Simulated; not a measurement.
**Charge state 0 of O_i (void) in ZnS (F-43m)**

Wanted: the geometry of O_i (void) at charge 0 in ZnS (F-43m), and the states that it brings. We take a cell of 54 host atoms with 1 O put in.

Method: plane-wave PAW DFT, r2SCAN; relaxation and single points of a defect supercell.

### 1. Set-up

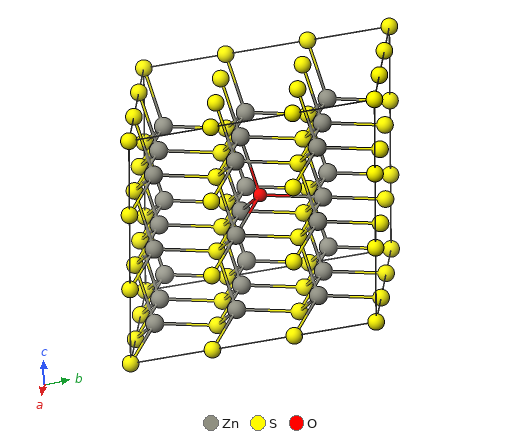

The starting structure, seen slightly off an axis (zinc grey, sulfur yellow, oxygen red). Bonds to atoms that aren't drawn are left out. Some periodic images of atoms are drawn too.

The cell holds 55 atoms: 27 Zn, 27 S and 1 O. Cell: a = 11.435 Å, b = 11.435 Å, c = 11.435 Å, α = 60.0°, β = 60.0°, γ = 60.0°. It derives from ZnS (space group F-43m). Nearest the centre at fractional (0.083, 0.750, 0.750): O55 at 0.00 Å, Zn17 at 2.33 Å, Zn13 at 2.33 Å, Zn5 at 2.33 Å, Zn35 at 2.33 Å, S52 at 2.70 Å, S48 at 2.70 Å, S54 at 2.70 Å.

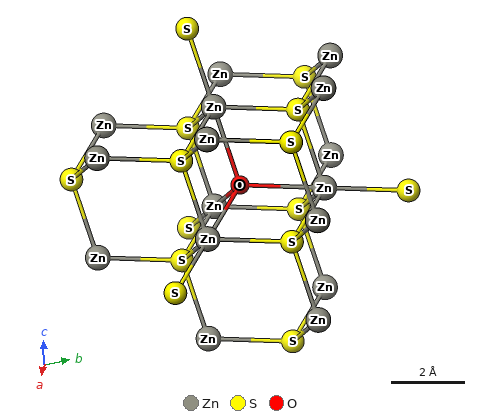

The atoms within 5 Å of the centre.

Coordinates:

```xyz
55
Lattice="0.0000 8.0855 8.0855 8.0855 0.0000 8.0855 8.0855 8.0855 0.0000" Properties=species:S:1:pos:R:3 pbc="T T T"
Zn    0.0000    0.0000    0.0000
S     4.0427    4.0427    4.0427
Zn    2.6952    2.6952    0.0000
S     6.7379    6.7379    4.0427
Zn    5.3903    5.3903    0.0000
S     9.4331    9.4331    4.0427
Zn    2.6952    0.0000    2.6952
S     6.7379    4.0427    6.7379
Zn    5.3903    2.6952    2.6952
S     9.4331    6.7379    6.7379
Zn    8.0855    5.3903    2.6952
S    12.1282    9.4331    6.7379
Zn    5.3903    0.0000    5.3903
S     9.4331    4.0427    9.4331
Zn    8.0855    2.6952    5.3903
S    12.1282    6.7379    9.4331
Zn   10.7806    5.3903    5.3903
S    14.8234    9.4331    9.4331
Zn    0.0000    2.6952    2.6952
S     4.0427    6.7379    6.7379
Zn    2.6952    5.3903    2.6952
S     6.7379    9.4331    6.7379
Zn    5.3903    8.0855    2.6952
S     9.4331   12.1282    6.7379
Zn    2.6952    2.6952    5.3903
S     6.7379    6.7379    9.4331
Zn    5.3903    5.3903    5.3903
S     9.4331    9.4331    9.4331
Zn    8.0855    8.0855    5.3903
S    12.1282   12.1282    9.4331
Zn    5.3903    2.6952    8.0855
S     9.4331    6.7379   12.1282
Zn    8.0855    5.3903    8.0855
S    12.1282    9.4331   12.1282
Zn   10.7806    8.0855    8.0855
S    14.8234   12.1282   12.1282
Zn    0.0000    5.3903    5.3903
S     4.0427    9.4331    9.4331
Zn    2.6952    8.0855    5.3903
S     6.7379   12.1282    9.4331
Zn    5.3903   10.7806    5.3903
S     9.4331   14.8234    9.4331
Zn    2.6952    5.3903    8.0855
S     6.7379    9.4331   12.1282
Zn    5.3903    8.0855    8.0855
S     9.4331   12.1282   12.1282
Zn    8.0855   10.7806    8.0855
S    12.1282   14.8234   12.1282
Zn    5.3903    5.3903   10.7806
S     9.4331    9.4331   14.8234
Zn    8.0855    8.0855   10.7806
S    12.1282   12.1282   14.8234
Zn   10.7806   10.7806   10.7806
S    14.8234   14.8234   14.8234
O    12.1282    6.7379    6.7379
```

Screening for the image-charge correction: ε∞ = 6.09, ε0 = 9.21, computed on the host (DFPT, PBEsol, on the r2SCAN cell), and a cell off the functional's own equilibrium shifts the ionic part.

The cell's shortest repeat is 11.4 Å.

The run is spin-polarised, with the moment locked to 2 μB.

### 2. Relaxation, r2SCAN

Each atom starts 0.05 Å or so off its site in a random direction: a symmetric start keeps its symmetry, and would miss off-centre moves and Jahn–Teller distortions. Forces are taken at one point at (¼, ¼, ¼). The moment is locked at 2 μB to get this spin state; other moments, where tried, are runs of their own.

Contents of q0_M2.relax/input.yaml:

```yaml
crystal:
  lattice:
    - [0.0, 2.69516123, 2.69516123]
    - [2.69516123, 0.0, 2.69516123]
    - [2.69516123, 2.69516123, 0.0]
  atoms:
    - { symbol: Zn, position: [0.0, 0.0, 0.0] }
    - { symbol: S, position: [0.75, 0.75, 0.75] }
  supercell: [3, 3, 3]
  defects: [{ interstitial: { symbol: O, position: [0.083333, 0.75, 0.75] } }]
basis:
  ecutwfc: 500
  xc_grid: 2
hamiltonian:
  xc: r2scan
  pseudopotentials: { kind: paw, paw: { folder: soft_1 } }
kpoints:
  mp_grid: { grid: [1, 1, 1], shift: [0.25, 0.25, 0.25] }
magnetization:
  spin_polarized: true
  initial_magnetization: 2
  spin_locking: { lock_magnetization: hard }
scf:
  occupations: { method: fixed }
  max_iter: 60
output:
  forces: true
  charged_corrections: { epsilon: 6.09, static_epsilon: 9.21 }
relax:
  f_tol: 0.02
  max_steps: 80
  random_displacement: { amplitude: 0.05, seed: 3759 }
checkpoint:
  write: "../q0_M2.relax.run"
  compress: false
  write_wavefunctions: true
  write_every: 100000
```

The run is started by

```console
> dft run input.yaml --threads 4 --pin off --max-ram 15073MiB --backend cpu --events-out ev --progress --plain --runs-dir out
```

Numbers of over 12 decimals in the logs are rounded to 6 here.

What it wrote:

```text
[... repeated set-up lines and file paths are left out, and long positions are rounded to six places ...]
Warning: This run holds its total moment fixed (magnetization.spin_locking.lock_magnetization: hard) and mixes its density by anderson or broyden (scf.mixing.algorithm, typed or taken by auto). [...]
Engine: dft, aarch64-unknown-linux-gnu
Pseudopotentials: kind: paw
Pseudopotential: Zn, paw, valence charge 12, recommended cutoff 500 eV (meta_gga), soft_1/Zn.paw
Pseudopotential: S, paw, valence charge 6, recommended cutoff 500 eV (meta_gga), soft_1/S.paw
Pseudopotential: O, paw, valence charge 6, recommended cutoff 500 eV (meta_gga), soft_1/O.paw
Functional definition: r2SCAN
  parameter k0 = 0.174
  parameter k1 = 0.065
  parameter a1 = 4.9479
  exchange = r2scan_x(k0 = k0, k1 = k1, a1 = a1)
  correlation = r2scan_c
Crystal: 55 atoms, lattice volume = 1057.178 Å³
Basis set: ecut = 500 eV, 26813 PW (Γ), exchange–correlation on 180×180×180 points (8 copies of the dense FFT grid, shifted against one another)
Bands: 302, of which v1, the nominal top of the filled ones, is band 246 counted from 1 (245 counted from 0)
Symmetry: 1 space group operations
k-points: 1
Non-local potential: Zn, projectors of the file, l = 0: 2, l = 1: 2, l = 2: 3, l = 3: 1
Non-local potential: S, projectors of the file, l = 0: 2, l = 1: 2, l = 2: 1
Non-local potential: O, projectors of the file, l = 0: 2, l = 1: 2, l = 2: 1
PAW form: soft (Blöchl's): semilocal exchange-correlation on the pseudo side does not see the compensation charge
PAW frozen core: Zn, regenerated for the run's functional (the file was generated under x = pbe(κ = 0.804, μ = 0.219515), c = pbe(β = 0.066725))
PAW frozen core: S, regenerated for the run's functional (the file was generated under x = pbe(κ = 0.804, μ = 0.219515), c = pbe(β = 0.066725))
PAW frozen core: O, regenerated for the run's functional (the file was generated under x = pbe(κ = 0.804, μ = 0.219515), c = pbe(β = 0.066725))
PAW one-centre angular grid: Zn, 590 points (default); XC on 160 Gauss nodes
PAW one-centre angular grid: S, 302 points (default); XC on 160 Gauss nodes
PAW one-centre angular grid: O, 302 points (default); XC on 160 Gauss nodes
Initial density: superposition of atomic densities (chi_scale 0.1, normalization cell, long waves kept (reshape's long-wave potential 0.43 eV rms))
Starting moments: Σ|m| = 2 μB on 55 of 55 sites
Initial wavefunctions: pseudopotential atomic-orbital guess
Functional: x = r2scan, c = r2scan; τ floored in thin density (d = 2e-4 eV/Å³)
SCF iter   1: F=—  HF=-114870.765172 eV  |F-HF|=—  |Δ(HF+E_count)|=         —  Δρ=4.98e-2 (↑3.58e-2 ↓4.98e-2)  dr2=1.20e2  dr2_τ=6.84e-1  dr2_m=7.90e-1  M=2.000 μB ∫|m|=2.005 μB  β_m=1.20  ethr=3.10e-3  ⟨swp⟩=5.0  Hψ=2222  notcnv=0  defer=98
preconditioner: auto → Resta (q_TF=auto, 2.402 Å⁻¹)  ε∞=5.5  [insulator: Δε(μ)=0.094 eV  Ē_g=12.000 eV  n_scr=258 (ndim 8)  ℏωp=25.3 eV  f_vac=0.000  ε∞_Penn≈5.5]
spin=Collinear: Resta preconditioning applied to the charge; magnetization (m = ρ↑ − ρ↓) channel mixes plain (no charge-response kernel on spin).
SCF iter   2: F=—  HF=-114863.708528 eV  |F-HF|=—  |Δ(HF+E_count)|=    7.06e0  Δρ=2.60e-2 (↑2.11e-2 ↓2.60e-2)  dr2=1.72e1  dr2_τ=8.51e-1  dr2_m=4.06e-1  M=2.000 μB ∫|m|=2.047 μB  β_m=1.20  ethr=3.10e-3  ⟨swp⟩=3.5  Hψ=1483  notcnv=0  defer=102  κ⁻¹=1.0e0(r=1)
SCF iter   3: F=—  HF=-114862.902052 eV  |F-HF|=—  |Δ(HF+E_count)|=   8.06e-1  Δρ=1.45e-2 (↑1.45e-2 ↓1.35e-2)  dr2=4.81e0  dr2_τ=3.13e-2  dr2_m=3.69e-1  M=2.000 μB ∫|m|=2.192 μB  β_m=1.20  ethr=3.10e-3  ⟨swp⟩=2.5  Hψ=1159  notcnv=0  defer=104  κ⁻¹=1.3e-2(r=2)
SCF iter   4: F=—  HF=-114862.933395 eV  |F-HF|=—  |Δ(HF+E_count)|=   3.13e-2  Δρ=8.09e-3 (↑8.09e-3 ↓7.68e-3)  dr2=2.99e0  dr2_τ=1.68e-2  dr2_m=1.29e-2  M=2.000 μB ∫|m|=2.323 μB  β_m=1.20  ethr=9.77e-4  ⟨swp⟩=3.5  Hψ=1161  notcnv=0  defer=108  κ⁻¹=8.1e-3(r=3)
SCF iter   5: F=—  HF=-114862.973936 eV  |F-HF|=—  |Δ(HF+E_count)|=   4.05e-2  Δρ=5.48e-3 (↑5.48e-3 ↓3.09e-3)  dr2=8.70e-1  dr2_τ=9.23e-3  dr2_m=4.53e-2  M=2.000 μB ∫|m|=2.291 μB  β_m=1.20  ethr=6.08e-4  ⟨swp⟩=2.5  Hψ=1002  notcnv=0  defer=108  κ⁻¹=7.9e-4(r=4)
SCF iter   6: F=—  HF=-114863.256513 eV  |F-HF|=—  |Δ(HF+E_count)|=   2.83e-1  Δρ=2.13e-3 (↑1.69e-3 ↓2.13e-3)  dr2=1.17e-1  dr2_τ=1.05e-3  dr2_m=2.43e-3  M=2.000 μB ∫|m|=2.251 μB  β_m=1.20  ethr=1.77e-4  ⟨swp⟩=3.5  Hψ=1161  notcnv=0  defer=108  κ⁻¹=1.8e-4(r=5)
SCF iter   7: F=—  HF=-114863.267602 eV  |F-HF|=—  |Δ(HF+E_count)|=   1.11e-2  Δρ=1.39e-3 (↑1.39e-3 ↓1.07e-3)  dr2=5.02e-2  dr2_τ=4.26e-4  dr2_m=1.24e-3  M=2.000 μB ∫|m|=2.258 μB  β_m=1.20  ethr=2.38e-5  ⟨swp⟩=2.5  Hψ=1003  notcnv=0  defer=108  κ⁻¹=5.6e-5(r=6)
SCF iter   8: F=—  HF=-114863.271765 eV  |F-HF|=—  |Δ(HF+E_count)|=   4.16e-3  Δρ=7.21e-4 (↑4.29e-4 ↓7.21e-4)  dr2=7.01e-3  dr2_τ=2.32e-4  dr2_m=1.56e-3  M=2.000 μB ∫|m|=2.258 μB  β_m=1.20  ethr=1.02e-5  ⟨swp⟩=2.5  Hψ=1003  notcnv=0  defer=108  κ⁻¹=1.6e-5(r=7)
SCF iter   9: F=—  HF=-114863.274394 eV  |F-HF|=—  |Δ(HF+E_count)|=   2.63e-3  Δρ=2.56e-4 (↑1.82e-4 ↓2.56e-4)  dr2=1.84e-3  dr2_τ=2.39e-5  dr2_m=5.35e-5  M=2.000 μB ∫|m|=2.256 μB  β_m=1.20  ethr=1.42e-6  ⟨swp⟩=2.5  Hψ=1100  notcnv=0  defer=108  κ⁻¹=4.2e-6(r=8)
SCF iter  10: F=—  HF=-114863.275132 eV  |F-HF|=—  |Δ(HF+E_count)|=   7.39e-4  Δρ=1.47e-4 (↑1.33e-4 ↓1.47e-4)  dr2=4.15e-4  dr2_τ=6.83e-6  dr2_m=5.49e-5  M=2.000 μB ∫|m|=2.258 μB  β_m=1.20  ethr=3.73e-7  ⟨swp⟩=2.0  Hψ=997  notcnv=0  defer=108  κ⁻¹=8.3e-6(r=8)
SCF iter  11: F=—  HF=-114863.275567 eV  |F-HF|=—  |Δ(HF+E_count)|=   4.35e-4  Δρ=7.67e-5 (↑7.66e-5 ↓7.67e-5)  dr2=1.79e-4  dr2_τ=9.25e-7  dr2_m=5.37e-6  M=2.000 μB ∫|m|=2.258 μB  β_m=1.20  ethr=8.43e-8  ⟨swp⟩=2.0  Hψ=997  notcnv=0  defer=108  κ⁻¹=1.2e-5(r=8)
SCF iter  12: F=—  HF=-114863.275693 eV  |F-HF|=—  |Δ(HF+E_count)|=   1.26e-4  Δρ=3.54e-5 (↑3.31e-5 ↓3.54e-5)  dr2=5.65e-5  dr2_τ=2.54e-7  dr2_m=1.15e-6  M=2.000 μB ∫|m|=2.257 μB  β_m=1.20  ethr=3.64e-8  ⟨swp⟩=2.0  Hψ=999  notcnv=0  defer=108  κ⁻¹=5.1e-6(r=8)
SCF iter  13: F=—  HF=-114863.275678 eV  |F-HF|=—  |Δ(HF+E_count)|=   1.52e-5  Δρ=1.86e-5 (↑1.47e-5 ↓1.86e-5)  dr2=1.20e-5  dr2_τ=1.49e-7  dr2_m=3.67e-7  M=2.000 μB ∫|m|=2.257 μB  β_m=1.20  ethr=1.15e-8  ⟨swp⟩=2.0  Hψ=995  notcnv=0  defer=108  κ⁻¹=7.8e-6(r=8)
SCF iter  14: F=-114863.275684 eV  HF=-114863.275680 eV  |F-HF|=4.16e-6  |Δ(HF+E_count)|=   1.52e-6  Δρ=1.04e-5 (↑9.88e-6 ↓1.04e-5)  dr2=1.75e-6  dr2_τ=1.14e-8  dr2_m=2.48e-8  M=2.000 μB ∫|m|=2.257 μB  ethr=2.03e-9  ⟨swp⟩=4.0  Hψ=2008  notcnv=0
SCF 1 converged in 14 iterations: F = -114863.275684 eV  dr2 = 1.75e-6
[...]
SCF iter   3: F=—  HF=-114864.283985 eV  |F-HF|=—  |Δ(HF+E_count)|=   2.79e-4  Δρ=3.64e-4 (↑3.48e-4 ↓3.64e-4)  dr2=3.09e-3  dr2_τ=2.62e-5  dr2_m=6.27e-6  M=2.000 μB ∫|m|=2.286 μB  β_m=1.20  ethr=1.50e-6  ⟨swp⟩=2.0  Hψ=995  notcnv=0  defer=105  κ⁻¹=4.3e-2(r=2)
SCF iter   4: F=—  HF=-114864.283841 eV  |F-HF|=—  |Δ(HF+E_count)|=   1.44e-4  Δρ=1.23e-4 (↑1.14e-4 ↓1.23e-4)  dr2=2.72e-4  dr2_τ=6.06e-6  dr2_m=1.87e-5  M=2.000 μB ∫|m|=2.287 μB  β_m=1.20  ethr=6.27e-7  ⟨swp⟩=2.0  Hψ=997  notcnv=0  defer=103  κ⁻¹=9.8e-3(r=3)
SCF iter   5: F=—  HF=-114864.283869 eV  |F-HF|=—  |Δ(HF+E_count)|=   2.77e-5  Δρ=6.98e-5 (↑6.11e-5 ↓6.98e-5)  dr2=1.24e-4  dr2_τ=8.14e-7  dr2_m=1.13e-6  M=2.000 μB ∫|m|=2.287 μB  β_m=1.20  ethr=5.53e-8  ⟨swp⟩=2.0  Hψ=991  notcnv=0  defer=101  κ⁻¹=1.4e-3(r=4)
SCF iter   6: F=—  HF=-114864.283871 eV  |F-HF|=—  |Δ(HF+E_count)|=   2.58e-6  Δρ=3.56e-5 (↑3.06e-5 ↓3.56e-5)  dr2=3.62e-5  dr2_τ=5.15e-7  dr2_m=1.42e-6  M=2.000 μB ∫|m|=2.287 μB  β_m=1.20  ethr=2.52e-8  ⟨swp⟩=2.0  Hψ=994  notcnv=0  defer=101  κ⁻¹=7.1e-4(r=5)
SCF iter   7: F=—  HF=-114864.284543 eV  |F-HF|=—  |Δ(HF+E_count)|=   6.72e-4  Δρ=1.73e-5 (↑1.65e-5 ↓1.73e-5)  dr2=1.18e-5  dr2_τ=1.18e-7  dr2_m=4.82e-7  M=2.000 μB ∫|m|=2.287 μB  β_m=1.20  ethr=7.36e-9  ⟨swp⟩=2.0  Hψ=991  notcnv=0  defer=101  κ⁻¹=2.4e-4(r=6)
SCF iter   8: F=—  HF=-114864.284545 eV  |F-HF|=—  |Δ(HF+E_count)|=   1.80e-6  Δρ=1.00e-5 (↑9.31e-6 ↓1.00e-5)  dr2=4.11e-6  dr2_τ=2.68e-8  dr2_m=3.91e-8  M=2.000 μB ∫|m|=2.287 μB  β_m=1.20  ethr=2.41e-9  ⟨swp⟩=2.0  Hψ=993  notcnv=0  defer=101  κ⁻¹=2.5e-5(r=7)
SCF iter   9: F=—  HF=-114864.284545 eV  |F-HF|=—  |Δ(HF+E_count)|=   1.61e-7  Δρ=5.42e-6 (↑5.27e-6 ↓5.42e-6)  dr2=9.93e-7  dr2_τ=8.12e-9  dr2_m=2.64e-8  M=2.000 μB ∫|m|=2.287 μB  β_m=1.20  ethr=8.36e-10  ⟨swp⟩=2.0  Hψ=995  notcnv=0  defer=101  κ⁻¹=1.2e-5(r=8)
SCF iter  10: F=—  HF=-114864.284546 eV  |F-HF|=—  |Δ(HF+E_count)|=   2.24e-7  Δρ=2.76e-6 (↑2.56e-6 ↓2.76e-6)  dr2=1.81e-7  dr2_τ=2.54e-9  dr2_m=1.45e-8  M=2.000 μB ∫|m|=2.287 μB  β_m=1.20  ethr=2.02e-10  ⟨swp⟩=2.0  Hψ=995  notcnv=0  defer=101  κ⁻¹=3.3e-5(r=8)
SCF iter  11: F=-114864.284546 eV  HF=-114864.284546 eV  |F-HF|=3.46e-8  |Δ(HF+E_count)|=   6.82e-8  Δρ=1.74e-6 (↑1.62e-6 ↓1.74e-6)  dr2=7.84e-8  dr2_τ=5.45e-10  dr2_m=4.44e-10  M=2.000 μB ∫|m|=2.287 μB  ethr=2.03e-11  ⟨swp⟩=4.0  Hψ=2075  notcnv=0
SCF 10 converged in 11 iterations: F = -114864.284546 eV  dr2 = 7.84e-8
relax step  10: F+E_penalty+E_count = -114864.28454575 eV  Δ(F+E_penalty+E_count) = -5.110e-4 eV  max|allowed force component| = 1.826e-2 eV/Å  Δτ_max = 0.0372 Å  (11 SCF iters, accepted)
NSCF: frozen V_eff on 1 k-points
the band table was solved once a step of the walk had ended and its energy, with any forces and stress, was formed, with the checks that follow a solve (2636 applications of the Hamiltonian). They found nothing against the state; [...]
iter 1 solved again at ethr=1.60e-11 eV; its pass at ethr=3.10e-3 eV (dr2=7.85e-8 eV) is discarded
SCF iter   1: F=—  HF=-114864.284546 eV  |F-HF|=—  |Δ(HF+E_count)|=         —  Δρ=1.74e-6 (↑1.62e-6 ↓1.74e-6)  dr2=7.84e-8  dr2_τ=5.45e-10  dr2_m=4.43e-10  M=2.000 μB ∫|m|=2.287 μB  β_m=1.20  ethr=1.60e-11  ⟨swp⟩=1.0  Hψ=1682  notcnv=0
SCF iter   2: F=-114864.284546 eV  HF=-114864.284546 eV  |F-HF|=2.30e-8  |Δ(HF+E_count)|=   1.96e-8  Δρ=1.30e-6 (↑1.27e-6 ↓1.30e-6)  dr2=4.86e-8  dr2_τ=2.94e-10  dr2_m=4.41e-11  M=2.000 μB ∫|m|=2.287 μB  ethr=1.59e-11  ⟨swp⟩=3.0  Hψ=1484  notcnv=0
SCF 11 converged in 2 iterations: F = -114864.284546 eV  dr2 = 4.86e-8
NSCF: frozen V_eff on 1 k-points
the band table was solved once a step of the walk had ended and its energy, with any forces and stress, was formed, with the checks that follow a solve (1816 applications of the Hamiltonian). They found nothing against the state; [...]
SCF converged after 2 iterations
Stability not checked: this state was not tested for a lower state beside it, because the mixer in use, unlike msr1, does not test its closes by its own steps (another_mixer; see scf.mixing.algorithm and scf.lower_state_search)
Magnetization: 2.0000 μB (247.0000 up, 245.0000 down)
Absolute magnetization: 2.3000 μB (∫|ρ↑−ρ↓|, with the PAW one-centre terms)
Spin contamination: 0.0126 ħ² per cell (⟨S²⟩ above its minimum at these occupations)
Per-site moments (μB) at R_I (Å): [(0.00484302, 0.950649), (0.012470, 0.954938), (0.00334849, 0.951688), [... 52 left out ...]
Free energy (F): -114864.284546 eV
Harris-Foulkes:  -114864.284546 eV  (|F-HF|=2.30e-8)
Internal energy: -114864.284546 eV  (E = F + TS)
E sigma→0 (E₀):  -114864.284546 eV
Fermi energy:    5.635046 (↑ 5.601609, ↓ 5.635046) eV
--- Per-component energies (eV) ---
  E_band       = -20.651833
  E_kinetic    = 6976.674796
  E_local      = -61849.456134  (includes V_loc(G=0)·N_el)
  E_nonlocal   = 23294.646030
  E_hartree    = 23680.046460
  E_xc         = -4228.519505
  E_vxc        = -3895.970145  (∫ρ·V_xc dr)
  E_paw        = -68564.758145  (= ΣΔE_a)
  E_vpaw       = -12097.034551  (= ΣTr[D̂ρ^β])
  E_aug_tail   = 0.002182  (compensation charges beyond the density's cutoff)
  E_vtau       = 190.393900  (kinetic-family band-sum trace: ∫τ·v_τ [+ j·A + Jᵃ·Aᵃ] dr)
  E_ewald      = -34164.993933
  E_core_change = -7.926298  (= ΣΔE_core)
  E_smearing   = -0.000000  (= −TS)
  E_closure    = 0.000000  (closes the sum)
  Σ components = -114864.284546   (vs F -114864.284546, Δ=0.00e0)
--- Forces (eV/Å), atoms counted from 1 ---
  atom   1  Zn    -0.00662008    -0.01029028     0.00773107
  atom   2  S      0.00458682     0.00015781    -0.01131798
  [... 2 atoms left out ...]
  atom   5  Zn    -0.00463499    -0.00067624     0.00534098
  [... 4 atoms left out ...]
  atom  10  S     -0.00119758     0.00463265    -0.00337901
  [... 2 atoms left out ...]
  atom  13  Zn    -0.00086588    -0.00201188    -0.00103602
  [... 2 atoms left out ...]
  atom  16  S      0.01195345     0.00135765    -0.00632087
  atom  17  Zn    -0.01824807    -0.00685445    -0.01147548
  [... 17 atoms left out ...]
  atom  35  Zn    -0.00915886    -0.00070654     0.00730953
  [... 12 atoms left out ...]
  atom  48  S      0.00295690     0.00640567    -0.00514291
  [... 3 atoms left out ...]
  atom  52  S      0.00626825     0.00224405    -0.00229833
  [... 1 atom left out ...]
  atom  54  S      0.01025348     0.00464030     0.00357428
  atom  55  O      0.01492331    -0.00360489     0.00804852
  max |Σ_I F_I| component: 2.43e-4 eV/Å
--- Band table (eV) ---
  k-point 0 ↑: bands = ["-13.6989", "-8.0021", "-7.6320", "-7.4706", [... 294 left out ...] "13.0034", "13.0061", "13.1025", "13.1082"]
  k-point 0 ↓: bands = ["-12.0940", "-7.9638", "-7.5902", "-7.4114", [... 294 left out ...] "13.0205", "13.0233", "13.1142", "13.1198"]
--- Relaxed structure (10 steps of the walk, 9 accepted, 0 SCFs on fresh bases) ---
  F+E_penalty+E_count = -114864.28454575 eV   max|allowed force component| = 1.826e-2 eV/Å
  atoms:
    - { symbol: Zn, position: [-0.001419, 0.001750, 0.002725] }
    - { symbol: S, position: [0.248954, 0.250132, 0.251566] }
    [... 2 atoms left out ...]
    - { symbol: Zn, position: [0.006077, -0.019223, 0.674207] }
    [... 4 atoms left out ...]
    - { symbol: S, position: [0.256220, 0.577541, 0.578360] }
    [... 2 atoms left out ...]
    - { symbol: Zn, position: [0.007034, 0.673120, -0.018412] }
    [... 2 atoms left out ...]
    - { symbol: S, position: [0.258736, 0.925589, 0.572366] }
    - { symbol: Zn, position: [0.006348, 0.674809, 0.674615] }
    [... 17 atoms left out ...]
    - { symbol: Zn, position: [0.313358, 0.673218, 0.675227] }
    [... 12 atoms left out ...]
    - { symbol: S, position: [0.910232, 0.577438, 0.924330] }
    [... 3 atoms left out ...]
    - { symbol: S, position: [0.909461, 0.924400, 0.577532] }
    [... 1 atom left out ...]
    - { symbol: S, position: [0.904340, 0.925583, 0.926622] }
    - { symbol: O, position: [0.089850, 0.758000, 0.758008] }
```

It took 9.9 min on 4 threads of Arm Neoverse V2, shared host; peak memory 5 GiB; 39 min of CPU time.

(Continued in part 2 of 2.)

[Logs are printed without paths, hosts, clocks, repeated set-up lines and the standing remarks that a program may print on its own settings, such as how far it seeks lower states.]

[Hosts, paths, dates, database ids (printed as entryN), source tags and the programs' standing remarks are cut or masked in the printed files.]

[A defect's name tells the site on which it was built; relaxed atoms can leave that site.]

[For some hosts the program warned that the k-mesh of the response run may be too coarse for force constants and the static dielectric constant; such warnings are not shown here.]
